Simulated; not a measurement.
# GeSb4Te4: a relaxation, part 2 of 3

Aim: relax the cell and atoms of GeSb4Te4.

DFT PBEsol, scalar-relativistic, plane waves, PAW. Earlier steps stand in the parts before.

## 3. Relaxing cell and atoms

Changes to input.yaml since step 2:

```diff
@@ -18,3 +18,3 @@
 kpoints:
-  mp_grid: { grid: [6, 6, 1] }
+  mp_grid: { grid: [12, 12, 2] }
 hamiltonian:
@@ -22,3 +22,3 @@
 scf:
-  occupations: { method: gaussian, width: 0.1 }
+  occupations: { method: gaussian, width: 0.01 }
 output:
@@ -27 +27,6 @@
   eigenvalues: true
+relax:
+  adjacent_minimum: "off"
+  f_tol: 0.005
+  max_steps: 80
+  cell: { stress_tol: 0.05 }
```

Run with:

```bash
$ dft run input.yaml --threads 2 --pin off --max-ram 5120MiB --backend cpu --events-out ev --progress --plain --runs-dir out
```

What it wrote:

```text
Warning: RAYON_NUM_THREADS=2 ignored (pool sized by the plan → 2); use --threads N
Engine: dft, x86_64-unknown-linux-gnu
Pseudopotentials: kind: paw
Pseudopotential: Ge, paw, valence charge 14, recommended cutoff 420 eV (normal), Ge.paw
Pseudopotential: Sb, paw, valence charge 15, recommended cutoff 420 eV (normal), Sb.paw
Pseudopotential: Te, paw, valence charge 16, recommended cutoff 420 eV (normal), Te.paw
Functional definition: PBEsol
  exchange = pbesol_x
  correlation = pbesol_c
Crystal: 9 atoms, lattice volume = 282.547 Å³
Basis set: ecut = 420 eV, 5537 PW (Γ), exchange–correlation on 60×60×240 points (8 copies of the dense FFT grid, shifted against one another)
Bands: 83, of which v1, the nominal top of the filled ones, is band 69 counted from 1 (68 counted from 0)
Symmetry: 12 space group operations
Space group: P-3m1 (ITA 164), of the structure as read, at distance tolerance 6.6e-5 Å
k-points: 38 of 288
Non-local potential: Ge, projectors of the file, l = 0: 2, l = 1: 2, l = 2: 3, l = 3: 1
Non-local potential: Sb, projectors of the file, l = 0: 2, l = 1: 2, l = 2: 2, l = 3: 2
Non-local potential: Te, projectors of the file, l = 0: 2, l = 1: 2, l = 2: 2, l = 3: 2
PAW form: soft (Blöchl's): semilocal exchange-correlation on the pseudo side does not see the compensation charge
PAW frozen core: Ge, regenerated for the run's functional, and the local potential with it (the file was generated under x = pbe(κ = 0.804, μ = 0.2195149727645171), c = pbe(β = 0.06672455060314922))
PAW frozen core: Sb, regenerated for the run's functional, and the local potential with it (the file was generated under x = pbe(κ = 0.804, μ = 0.2195149727645171), c = pbe(β = 0.06672455060314922))
PAW frozen core: Te, regenerated for the run's functional, and the local potential with it (the file was generated under x = pbe(κ = 0.804, μ = 0.2195149727645171), c = pbe(β = 0.06672455060314922))
PAW one-centre angular grid: Ge, 590 points (default); XC on 64 Gauss nodes
PAW one-centre angular grid: Sb, 590 points (default); XC on 64 Gauss nodes
PAW one-centre angular grid: Te, 590 points (default); XC on 64 Gauss nodes
Initial density: superposition of atomic densities (neutral atoms: chi_scale 0, normalization atom), corrected by the library's trained network
Initial wavefunctions: pseudopotential atomic-orbital guess
Functional: x = pbesol(κ = 0.804, μ = 0.12345679012345678), c = pbesol(β = 0.046)
SCF iter   1: F=—  HF=-57492.546274 eV  |F-HF|=—  |Δ(HF+E_count)|=         —  Δρ=2.21e-3  dr2=1.97e-2  ethr=1.77e-3  ⟨swp⟩=6.6  Hψ=12102  notcnv=0  defer=12
preconditioner: auto → Resta (q_TF=auto, 2.421 Å⁻¹)  ε∞=4.6  [insulator: Δε(μ)=0.104 eV  Ē_g=8.050 eV  σ=0.010 eV  W_gap=1.00  n_scr=66 (ndim 8)  ℏωp=15.3 eV  f_vac=0.011  D(μ)=0.00/eV (n_scr^D=0)  ε∞_Penn≈4.6]
SCF iter   2: F=—  HF=-57492.535956 eV  |F-HF|=—  |Δ(HF+E_count)|=   1.03e-2  Δρ=1.21e-3  dr2=1.25e-2  ethr=1.42e-5  ⟨swp⟩=3.2  Hψ=5387  notcnv=0  defer=295
SCF iter   3: F=—  HF=-57492.536135 eV  |F-HF|=—  |Δ(HF+E_count)|=   1.79e-4  Δρ=7.23e-4  dr2=2.30e-2  ethr=9.04e-6  ⟨swp⟩=2.8  Hψ=3571  notcnv=0  defer=295
SCF iter   4: F=—  HF=-57492.535062 eV  |F-HF|=—  |Δ(HF+E_count)|=   1.07e-3  Δρ=2.27e-4  dr2=1.71e-4  ethr=9.04e-6  ⟨swp⟩=2.2  Hψ=3298  notcnv=0  defer=295
SCF iter   5: F=—  HF=-57492.535081 eV  |F-HF|=—  |Δ(HF+E_count)|=   1.91e-5  Δρ=1.11e-4  dr2=4.51e-5  ethr=1.24e-7  ⟨swp⟩=2.8  Hψ=5050  notcnv=0  defer=295
SCF iter   6: F=—  HF=-57492.535155 eV  |F-HF|=—  |Δ(HF+E_count)|=   7.37e-5  Δρ=2.43e-5  dr2=2.70e-6  ethr=3.27e-8  ⟨swp⟩=2.0  Hψ=3621  notcnv=0  defer=295
SCF iter   7: F=—  HF=-57492.535156 eV  |F-HF|=—  |Δ(HF+E_count)|=   8.90e-7  Δρ=1.01e-5  dr2=2.73e-7  ethr=1.95e-9  ⟨swp⟩=2.8  Hψ=5480  notcnv=0  defer=295
SCF iter   8: F=-57492.535156 eV  HF=-57492.535156 eV  |F-HF|=2.14e-9  |Δ(HF+E_count)|=   9.49e-8  Δρ=2.90e-6  dr2=2.22e-8  ethr=7.25e-11  ⟨swp⟩=10.9  Hψ=15198  notcnv=0
SCF 1 converged in 8 iterations: F = -57492.535156 eV  dr2 = 2.22e-8
relax step   1: F+E_penalty+E_count = -57492.53515591 eV  Δ(F+E_penalty+E_count) = +0.000e0 eV  max|allowed force component| = 1.366e-1 eV/Å  Δτ_max = 0.0000 Å  P = -2.356 GPa  Ω = 282.547 Å³  (8 SCF iters, dr2 threshold 1.00e-7 eV, accepted)
Crystal: 9 atoms, lattice volume = 260.560 Å³
Basis set: ecut = 420 eV, 5055 PW (Γ), exchange–correlation on 60×60×240 points (8 copies of the dense FFT grid, shifted against one another)
Initial density: handed on by an earlier stage of this run
Initial wavefunctions: those handed on with the density
iter 1 solved again at ethr=4.47e-5 eV; its pass at ethr=3.10e-3 eV (dr2=6.17e-2 eV) is discarded
SCF iter   1: F=—  HF=-57492.590445 eV  |F-HF|=—  |Δ(HF+E_count)|=         —  Δρ=2.96e-3  dr2=5.97e-2  ethr=4.47e-5  ⟨swp⟩=3.6  Hψ=15716  notcnv=0
preconditioner: auto → Resta (q_TF=auto, 2.454 Å⁻¹)  ε∞=4.6  [insulator: Δε(μ)=0.075 eV  Ē_g=8.437 eV  σ=0.010 eV  W_gap=0.67  n_scr=66 (ndim 8)  ℏωp=15.9 eV  f_vac=0.004  D(μ)=2.14/eV (n_scr^D=6)  ε∞_Penn≈4.6]
SCF iter   2: F=—  HF=-57492.583239 eV  |F-HF|=—  |Δ(HF+E_count)|=   7.21e-3  Δρ=1.85e-3  dr2=1.57e-2  ethr=4.32e-5  ⟨swp⟩=3.0  Hψ=3864  notcnv=0  defer=1
SCF iter   3: F=—  HF=-57492.580334 eV  |F-HF|=—  |Δ(HF+E_count)|=   2.91e-3  Δρ=5.41e-4  dr2=2.74e-3  ethr=1.14e-5  ⟨swp⟩=3.2  Hψ=4738  notcnv=0  defer=9
SCF iter   4: F=—  HF=-57492.580059 eV  |F-HF|=—  |Δ(HF+E_count)|=   2.75e-4  Δρ=1.29e-4  dr2=1.00e-4  ethr=1.98e-6  ⟨swp⟩=2.2  Hψ=4668  notcnv=0  defer=9
SCF iter   5: F=—  HF=-57492.580135 eV  |F-HF|=—  |Δ(HF+E_count)|=   7.66e-5  Δρ=4.02e-5  dr2=5.90e-6  ethr=7.27e-8  ⟨swp⟩=2.5  Hψ=4989  notcnv=0  defer=9
SCF iter   6: F=—  HF=-57492.580138 eV  |F-HF|=—  |Δ(HF+E_count)|=   2.59e-6  Δρ=2.04e-5  dr2=1.04e-6  ethr=6.52e-10  ⟨swp⟩=8.0  Hψ=15048  notcnv=0
SCF iter   7: F=-57492.580137 eV  HF=-57492.580137 eV  |F-HF|=1.72e-8  |Δ(HF+E_count)|=   7.88e-7  Δρ=5.06e-6  dr2=7.95e-8  ethr=6.52e-10  ⟨swp⟩=5.1  Hψ=11069  notcnv=0
SCF 2 converged in 7 iterations: F = -57492.580137 eV  dr2 = 7.95e-8
relax step   2: F+E_penalty+E_count = -57492.58013708 eV  Δ(F+E_penalty+E_count) = -4.498e-2 eV  max|allowed force component| = 3.363e-1 eV/Å  Δτ_max = 0.0897 Å  P = +2.065 GPa  Ω = 260.560 Å³  energy of the carried Pulay correction = +4.184e-3 eV  (7 SCF iters, dr2 threshold 9.00e-7 eV, accepted)
Crystal: 9 atoms, lattice volume = 269.827 Å³
Basis set: ecut = 420 eV, 5259 PW (Γ), exchange–correlation on 60×60×240 points (8 copies of the dense FFT grid, shifted against one another)
iter 1 solved again at ethr=1.25e-5 eV; its pass at ethr=3.10e-3 eV (dr2=1.73e-2 eV) is discarded
SCF iter   1: F=—  HF=-57492.648596 eV  |F-HF|=—  |Δ(HF+E_count)|=         —  Δρ=1.55e-3  dr2=1.69e-2  ethr=1.25e-5  ⟨swp⟩=4.9  Hψ=15118  notcnv=0
preconditioner: auto → Resta (q_TF=auto, 2.440 Å⁻¹)  ε∞=4.6  [insulator: Δε(μ)=0.039 eV  Ē_g=8.269 eV  σ=0.010 eV  W_gap=0.99  n_scr=66 (ndim 8)  ℏωp=15.7 eV  f_vac=0.006  D(μ)=0.06/eV (n_scr^D=0)  ε∞_Penn≈4.6]
SCF iter   2: F=—  HF=-57492.646904 eV  |F-HF|=—  |Δ(HF+E_count)|=   1.69e-3  Δρ=9.52e-4  dr2=3.72e-3  ethr=1.23e-5  ⟨swp⟩=3.4  Hψ=3852  notcnv=0
SCF iter   3: F=—  HF=-57492.646332 eV  |F-HF|=—  |Δ(HF+E_count)|=   5.72e-4  Δρ=3.27e-4  dr2=6.71e-4  ethr=2.70e-6  ⟨swp⟩=2.2  Hψ=4122  notcnv=0  defer=5
SCF iter   4: F=—  HF=-57492.646344 eV  |F-HF|=—  |Δ(HF+E_count)|=   1.22e-5  Δρ=6.29e-5  dr2=3.01e-5  ethr=4.86e-7  ⟨swp⟩=2.0  Hψ=3810  notcnv=0  defer=5
SCF iter   5: F=—  HF=-57492.646347 eV  |F-HF|=—  |Δ(HF+E_count)|=   2.98e-6  Δρ=2.18e-5  dr2=1.76e-6  ethr=2.18e-8  ⟨swp⟩=2.0  Hψ=4158  notcnv=0  defer=5
SCF iter   6: F=-57492.646347 eV  HF=-57492.646348 eV  |F-HF|=2.56e-7  |Δ(HF+E_count)|=   7.00e-7  Δρ=7.68e-6  dr2=1.65e-7  ethr=6.52e-10  ⟨swp⟩=8.0  Hψ=13709  notcnv=0
SCF 3 converged in 6 iterations: F = -57492.646347 eV  dr2 = 1.65e-7
relax step   3: F+E_penalty+E_count = -57492.64634746 eV  Δ(F+E_penalty+E_count) = -6.621e-2 eV  max|allowed force component| = 7.751e-2 eV/Å  Δτ_max = 0.0574 Å  P = -0.163 GPa  Ω = 269.827 Å³  energy of the carried Pulay correction = +2.380e-3 eV  (6 SCF iters, dr2 threshold 9.00e-7 eV, accepted)
[... 12 lines left out ...]
relax step   4: F+E_penalty+E_count = -57492.64772692 eV  Δ(F+E_penalty+E_count) = -1.379e-3 eV  max|allowed force component| = 3.741e-2 eV/Å  Δτ_max = 0.0093 Å  P = -0.084 GPa  Ω = 269.133 Å³  energy of the carried Pulay correction = +2.513e-3 eV  (6 SCF iters, dr2 threshold 3.76e-7 eV, accepted)
[... 12 lines left out ...]
relax step   5: F+E_penalty+E_count = -57492.64886587 eV  Δ(F+E_penalty+E_count) = -1.139e-3 eV  max|allowed force component| = 2.606e-2 eV/Å  Δτ_max = 0.0115 Å  P = +0.008 GPa  Ω = 268.419 Å³  energy of the carried Pulay correction = +2.650e-3 eV  (6 SCF iters, dr2 threshold 8.74e-8 eV, accepted)
[... 11 lines left out ...]
relax step   6: F+E_penalty+E_count = -57492.64935903 eV  Δ(F+E_penalty+E_count) = -4.932e-4 eV  max|allowed force component| = 2.786e-3 eV/Å  Δτ_max = 0.0147 Å  P = -0.001 GPa  Ω = 268.112 Å³  energy of the carried Pulay correction = +2.709e-3 eV  (6 SCF iters, dr2 threshold 4.24e-8 eV, accepted)
Initial wavefunctions: pseudopotential atomic-orbital guess (no wavefunctions were taken with the density)
iter 1 solved again at ethr=3.34e-7 eV; its pass at ethr=3.10e-3 eV (dr2=4.61e-4 eV) is discarded
SCF iter   1: F=—  HF=-57492.646660 eV  |F-HF|=—  |Δ(HF+E_count)|=         —  Δρ=4.81e-5  dr2=8.33e-7  ethr=3.34e-7  ⟨swp⟩=4.2  Hψ=20665  notcnv=0
preconditioner: auto → Resta (q_TF=auto, 2.442 Å⁻¹)  ε∞=4.6  [insulator: Δε(μ)=0.013 eV  Ē_g=8.287 eV  σ=0.010 eV  W_gap=0.62  n_scr=66 (ndim 8)  ℏωp=15.7 eV  f_vac=0.005  D(μ)=1.66/eV (n_scr^D=4)  ε∞_Penn≈4.6]
SCF iter   2: F=—  HF=-57492.646529 eV  |F-HF|=—  |Δ(HF+E_count)|=   1.30e-4  Δρ=2.64e-5  dr2=3.33e-7  ethr=6.04e-10  ⟨swp⟩=2.3  Hψ=5847  notcnv=0
SCF iter   3: F=—  HF=-57492.646530 eV  |F-HF|=—  |Δ(HF+E_count)|=   3.28e-7  Δρ=5.87e-6  dr2=2.30e-8  ethr=2.41e-10  ⟨swp⟩=2.2  Hψ=5712  notcnv=0
SCF iter   4: F=—  HF=-57492.646530 eV  |F-HF|=—  |Δ(HF+E_count)|=   9.36e-9  Δρ=1.45e-6  dr2=2.73e-9  ethr=1.67e-11  ⟨swp⟩=2.0  Hψ=4258  notcnv=0
SCF iter   5: F=—  HF=-57492.646530 eV  |F-HF|=—  |Δ(HF+E_count)|=  8.00e-11  Δρ=2.10e-7  dr2=1.78e-10  ethr=1.98e-12  ⟨swp⟩=2.0  Hψ=4258  notcnv=0
SCF iter   6: F=-57492.646530 eV  HF=-57492.646530 eV  |F-HF|=2.91e-11  |Δ(HF+E_count)|=  1.46e-11  Δρ=9.04e-8  dr2=4.22e-11  ethr=1.00e-12  ⟨swp⟩=4.1  Hψ=10328  notcnv=0
SCF 7 converged in 6 iterations: F = -57492.646530 eV  dr2 = 4.22e-11
relax step   7: F+E_penalty+E_count = -57492.64652981 eV  Δ(F+E_penalty+E_count) = +2.829e-3 eV  max|allowed force component| = 2.753e-3 eV/Å  Δτ_max = 0.0000 Å  P = +0.001 GPa  Ω = 268.112 Å³  stress off target by 4.36e-3 GPa  SCF on the basis re-selected at this cell (its energy is not comparable with the rows above)  (6 SCF iters)
basis re-selected at this cell: Δ(F+E_penalty+E_count) = +2.829e-3 eV, ΔP = +0.002 GPa vs the last step (what re-selecting the basis moved, of the pressure what is left beyond the Pulay correction that the steps carried, after the strain that the cell walked since its last selection, with what the two solves' SCF thresholds leave and, on support functions, any second-order correction that the steps lacked; it is no measure of the basis error at this ecutwfc). This SCF's stress stands 4.36e-3 GPa from its target on what of the cell is left free (relax.cell.stress_tol is 5.00e-2 GPa) and its largest allowed force component is 2.75e-3 eV/Å (relax.f_tol is 5.00e-3 eV/Å): within both
SCF converged after 6 iterations
Free energy (F): -57492.646530 eV
Harris-Foulkes:  -57492.646530 eV  (|F-HF|=2.91e-11)
Internal energy: -57492.646447 eV  (E = F + TS)
E sigma→0 (E₀):  -57492.646488 eV
Entropy (-TS):   -0.000083 eV (-0.009 meV/atom)
Fermi energy:    9.919350 eV
--- Per-component energies (eV) ---
  E_band       = -1820.140198
  E_kinetic    = 1662.131202
  E_local      = -13780.755180  (includes V_loc(G=0)·N_el)
  E_nonlocal   = 638.104036
  E_hartree    = 7161.866059
  E_xc         = -1119.311202
  E_vxc        = -868.684089  (∫ρ·V_xc dr)
  E_paw        = -38307.905879  (= ΣΔE_a)
  E_vpaw       = -3794.668004  (= ΣTr[D̂ρ^β])
  E_aug_tail   = -0.000389  (compensation charges beyond the density's cutoff)
  E_ewald      = -13750.519718
  E_core_change = 3.744625  (= ΣΔE_core)
  E_smearing   = -0.000083  (= −TS)
  E_closure    = 0.000000  (closes the sum)
  Σ components = -57492.646530   (vs F -57492.646530, Δ=0.00e0)
--- Forces (eV/Å), atoms counted from 1 ---
  atom   1  Ge     0.00000000     0.00000000     0.00000000
  atom   2  Sb     0.00000000     0.00000000    -0.00098458
  atom   3  Sb    -0.00000000    -0.00000000     0.00098458
  atom   4  Sb     0.00000000    -0.00000000    -0.00275343
  atom   5  Sb    -0.00000000     0.00000000     0.00275343
  atom   6  Te    -0.00000000     0.00000000     0.00168513
  atom   7  Te     0.00000000     0.00000000    -0.00168513
  atom   8  Te    -0.00000000    -0.00000000     0.00006115
  atom   9  Te     0.00000000     0.00000000    -0.00006115
  max |Σ_I F_I| component: 1.62e-17 eV/Å
--- Stress (GPa, compression-positive) ---
        0.003781       0.000000      -0.000000
        0.000000       0.003781      -0.000000
       -0.000000      -0.000000      -0.004360
  P = ⅓ Tr σ = 0.0011 GPa (0.011 kbar)
--- Band table (eV; the first three rows and the last of 38) ---
  k-point 0: bands = ["-27.3688", "-27.3688", "-27.3688", "-27.3688", "-27.3685", "-27.3685", "-27.3638", "-27.3638", "-27.3637", "-27.3637", "-27.1645", "-27.1642", "-27.1638", "-27.1638", "-27.1628", "-27.1628", "-27.1513", "-27.1513", "-27.1510", "-27.1510", "-19.7923", "-19.7923", "-19.7923", "-19.7923", "-19.7907", "-19.7907", "-19.7885", "-19.7885", "-19.7885", "-19.7885", "-19.2733", "-19.2733", "-19.1987", "-19.1987", "-19.1846", "-19.1044", "-19.1044", "-19.1044", "-19.0443", "-19.0443", "-15.1347", "-15.1347", "-15.1288", "-15.1275", "-15.1275", "-3.6356", "-3.3552", "-2.8238", "-1.9288", "-1.7209", "0.8882", "1.2948", "3.3873", "3.5900", "7.2872", "7.6038", "7.6163", "7.6163", "7.6226", "7.6226", "8.0076", "8.0076", "8.2062", "8.2062", "8.6685", "8.7725", "8.7725", "8.8227", "9.8892", "9.9234", "9.9234", "10.3380", "10.7098", "10.7098", "11.2479", "11.2750", "11.4621", "11.4621", "12.0979", "12.3308", "12.3308", "14.3019", "14.5641"]
  k-point 1: bands = ["-27.3688", "-27.3688", "-27.3688", "-27.3688", "-27.3685", "-27.3685", "-27.3638", "-27.3638", "-27.3638", "-27.3638", "-27.1645", "-27.1643", "-27.1638", "-27.1638", "-27.1628", "-27.1628", "-27.1513", "-27.1513", "-27.1510", "-27.1510", "-19.7923", "-19.7923", "-19.7923", "-19.7923", "-19.7907", "-19.7907", "-19.7885", "-19.7885", "-19.7885", "-19.7885", "-19.2733", "-19.2733", "-19.1987", "-19.1987", "-19.1846", "-19.1044", "-19.1044", "-19.1044", "-19.0443", "-19.0443", "-15.1347", "-15.1347", "-15.1288", "-15.1275", "-15.1275", "-3.6115", "-3.4187", "-2.6773", "-2.2370", "-1.4714", "0.5652", "1.7966", "2.7753", "4.0226", "6.9958", "7.6137", "7.6137", "7.6263", "7.6263", "7.9904", "7.9904", "8.0291", "8.2420", "8.2420", "8.3676", "8.7313", "8.7313", "8.9679", "9.7858", "10.0955", "10.0955", "10.4208", "10.4208", "10.5462", "10.9223", "11.4576", "11.8103", "11.8103", "12.1022", "12.1022", "12.1288", "14.4103", "14.4648"]
  k-point 2: bands = ["-27.3688", "-27.3688", "-27.3688", "-27.3688", "-27.3685", "-27.3685", "-27.3637", "-27.3637", "-27.3636", "-27.3636", "-27.1645", "-27.1642", "-27.1638", "-27.1638", "-27.1629", "-27.1628", "-27.1513", "-27.1512", "-27.1510", "-27.1509", "-19.7925", "-19.7925", "-19.7921", "-19.7921", "-19.7905", "-19.7905", "-19.7886", "-19.7886", "-19.7885", "-19.7885", "-19.2730", "-19.2701", "-19.1984", "-19.1968", "-19.1836", "-19.1059", "-19.1058", "-19.1042", "-19.0478", "-19.0445", "-15.1349", "-15.1347", "-15.1287", "-15.1276", "-15.1275", "-3.5718", "-3.2938", "-2.7663", "-1.8891", "-1.6581", "0.9041", "1.2955", "3.2879", "3.4479", "6.8848", "6.9450", "7.1748", "7.3328", "7.4574", "7.5104", "7.7355", "7.9411", "8.0914", "8.2968", "8.4869", "8.6780", "8.8901", "9.3363", "9.6289", "10.2074", "10.2546", "10.5354", "10.5555", "10.6156", "11.2751", "11.6526", "11.8641", "11.9404", "12.2364", "12.2988", "12.4657", "14.1409", "14.3409"]
  k-point 37: bands = ["-27.3691", "-27.3691", "-27.3690", "-27.3690", "-27.3675", "-27.3675", "-27.3628", "-27.3628", "-27.3628", "-27.3628", "-27.1647", "-27.1642", "-27.1642", "-27.1629", "-27.1629", "-27.1628", "-27.1504", "-27.1501", "-27.1501", "-27.1499", "-19.7939", "-19.7938", "-19.7926", "-19.7926", "-19.7878", "-19.7878", "-19.7877", "-19.7877", "-19.7876", "-19.7876", "-19.2671", "-19.1756", "-19.1756", "-19.1736", "-19.1621", "-19.1621", "-19.1261", "-19.1151", "-19.1151", "-19.0510", "-15.1360", "-15.1360", "-15.1272", "-15.1270", "-15.1270", "-1.5469", "-1.5352", "-1.4317", "-1.4317", "-0.0135", "-0.0135", "0.5516", "0.5516", "1.0983", "4.4697", "4.4697", "4.6294", "5.2134", "5.2134", "5.5645", "5.5822", "6.0767", "6.0767", "7.5389", "7.9803", "7.9803", "8.2486", "8.2486", "8.3677", "11.2379", "11.4582", "11.4582", "11.6101", "11.6787", "11.6787", "13.8647", "14.0655", "14.0655", "14.3456", "14.6364", "14.6364", "15.1621", "15.2414"]
--- Relaxed structure (6 steps of the walk, 6 accepted, 1 SCFs on fresh bases) ---
  F+E_penalty+E_count = -57492.64652981 eV   max|allowed force component| = 2.753e-3 eV/Å   (the final SCF, on the basis selected at the relaxed cell)
  cell:  # Å, volume = 268.1123 Å³
    - [4.266609804101506, -2.841695349881377e-11, -5.052082442559648e-18]
    - [-2.1333049020261434, 3.694992478401861, -5.052082442559638e-18]
    - [-2.0243669116682337e-17, -3.506306344116732e-17, 17.00670782528766]
  atoms:
    - { symbol: Ge, position: [-1.92701492020949e-34, -6.057345949786035e-35, 6.72832237360837e-20] }
    - { symbol: Sb, position: [0.33333333333333326, 0.6666666666666666, 0.5458633004393962] }
    - { symbol: Sb, position: [0.6666666666666665, 0.3333333333333332, 0.4541366995606039] }
    - { symbol: Sb, position: [0.6666666666666665, 0.3333333333333332, 0.7873570018612391] }
    - { symbol: Sb, position: [0.33333333333333326, 0.6666666666666666, 0.21264299813876103] }
    - { symbol: Te, position: [0.33333333333333326, 0.6666666666666666, 0.9032211209841723] }
    - { symbol: Te, position: [0.6666666666666665, 0.3333333333333332, 0.09677887901582784] }
    - { symbol: Te, position: [-1.2241062742596514e-19, -1.224106274259713e-19, 0.6867444036408187] }
    - { symbol: Te, position: [1.2241062742596706e-19, 1.224106274259686e-19, 0.3132555963591814] }
```

Wall time 3.6 min (2 threads of Intel Xeon Platinum 8488C (Sapphire Rapids), shared host); peak memory 1.1 GiB.

Relaxation path:

```
step  E - E(step 1) (eV/cell)  largest force component (eV/Å)  pressure (GPa)  volume (Å³)
   1                   0.0000                          0.1366           -2.36       282.55
   2                  -0.0450                          0.3363            2.06       260.56
   3                  -0.1112                          0.0775           -0.16       269.83
   4                  -0.1126                          0.0374           -0.08       269.13
   5                  -0.1137                          0.0261            0.01       268.42
   6                  -0.1142                          0.0028            0.00       268.11
   7                  -0.1114                          0.0028            0.00       268.11
```

Step 1 is the start. Step 7 repeats the geometry before it on a plane-wave basis chosen anew for that cell, so its energy need not be comparable with the rows above.

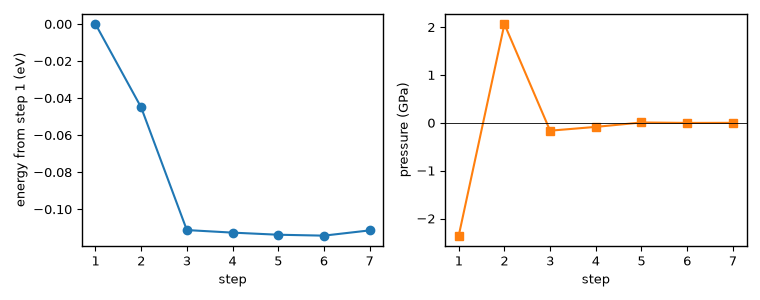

Energy and pressure along the relaxation.

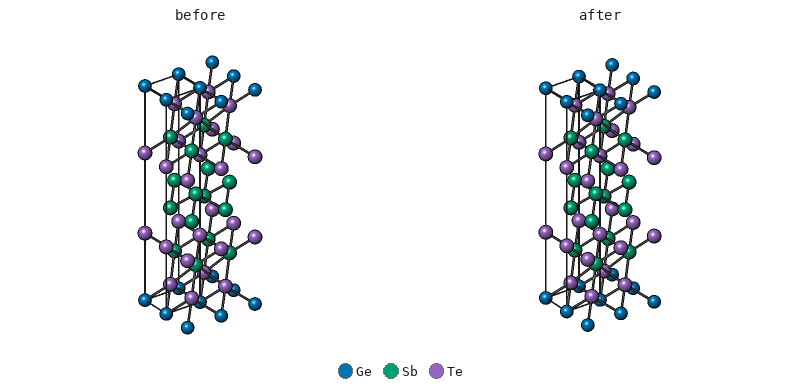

Before and after, at one scale.

|  | before | after | change |
| --- | --- | --- | --- |
| a (Å) | 4.334 | 4.267 | -1.6 % |
| b (Å) | 4.334 | 4.267 | -1.6 % |
| c (Å) | 17.367 | 17.007 | -2.1 % |
| volume (Å³/atom) | 31.39 | 29.79 | -5.1 % |
| shortest distance (Å) | 2.942 | 2.916 | -0.9 % |
| space group (0.01 Å) | P-3m1 | P-3m1 | same |

The run keeps the 12 symmetry operations of the start, so it could not have lowered the symmetry.

[end of part 2 of 3]
